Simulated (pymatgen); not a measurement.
# X-ray and neutron powder patterns of MgMn₂O₄

MgMn₂O₄ (space group Imma, No. 74); a = 6.025 Å, b = 6.026 Å and c = 8.632 Å (computed by DFT). Both patterns were computed from this one structure by kinematic theory, for Cu Kα radiation (1.5418 Å) and neutrons of 1.1545 Å (nuclear scattering alone). The axis Q = 4π sin θ/λ doesn’t depend on the wavelength, so lines of the same planes stand at the same place.

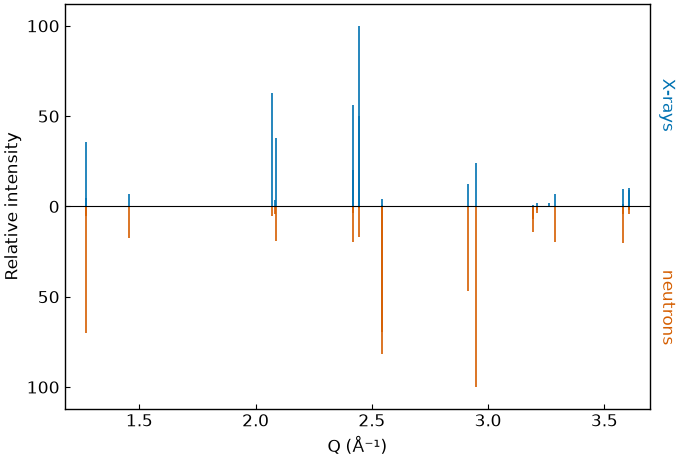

In the range that both cover, (121) (d = 2.572 Å) is the strongest line with X-rays and (220) (d = 2.130 Å) with neutrons. (022) goes from 4 % with X-rays to 82 % with neutrons. (121) goes from 100 % with X-rays to 17 % with neutrons. X-rays scatter from electrons, so Mn with 25 of them outweighs O with 8, and the atoms' scattering falls off towards high Q. Neutrons scatter from nuclei, without such a fall-off, and with scattering lengths that have nothing to do with the number of electrons: −3.7 fm for Mn, 5.4 fm for Mg and 5.8 fm for O. The negative sign of Mn means a phase opposite to that of the other nuclei. The X-ray pattern was computed with B factors of 0.5 to 0.6 Å², the neutron pattern with B factors of 0.4 to 0.6 Å². Both patterns are scaled to their strongest line in the range shown; lines under about 0.5 % are missing. Whether MgMn₂O₄ takes this structure at room conditions isn't tested here.

What the underlying runs cost (pymatgen, MgMn2O4), all on 1 thread of AMD EPYC 7R43 (Zen 3), shared host:

| run | wall time |
| --- | --- |
| X-ray powder pattern | 4.8 s |
| neutron powder pattern | 3.7 s |
